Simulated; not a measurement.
# Vibrational modes of ZrB₂

ZrB₂ in the hexagonal space group P6/mmm. Drawn are two of the zone-centre modes. The arrows give direction and relative size of each atom's displacement. Modes computed with r²SCAN by linear response (a plane-wave cutoff of 500 eV and 18 × 18 × 14 k-points), at the computed lattice constants.

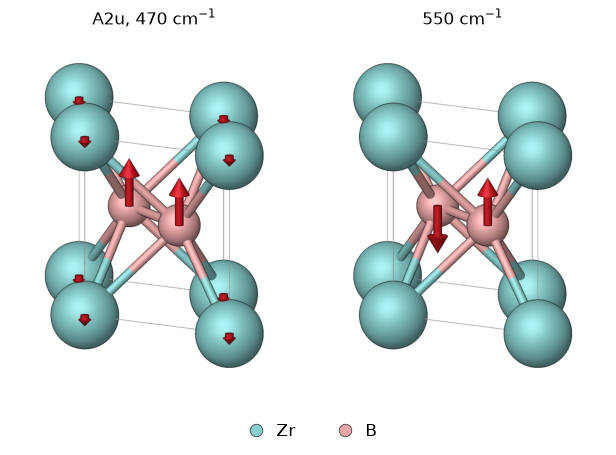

- The A2u mode at 470 cm⁻¹: B has 81 % of the kinetic energy.
- The mode at 550 cm⁻¹: the Zr atom stays at rest and the B atoms move.

Measured cost: 94 s on 8 threads of Arm Neoverse V2, shared host (DFPT phonons, r2SCAN, ZrB2, 3 atoms, k-mesh 18×18×14, cutoff 500 eV).
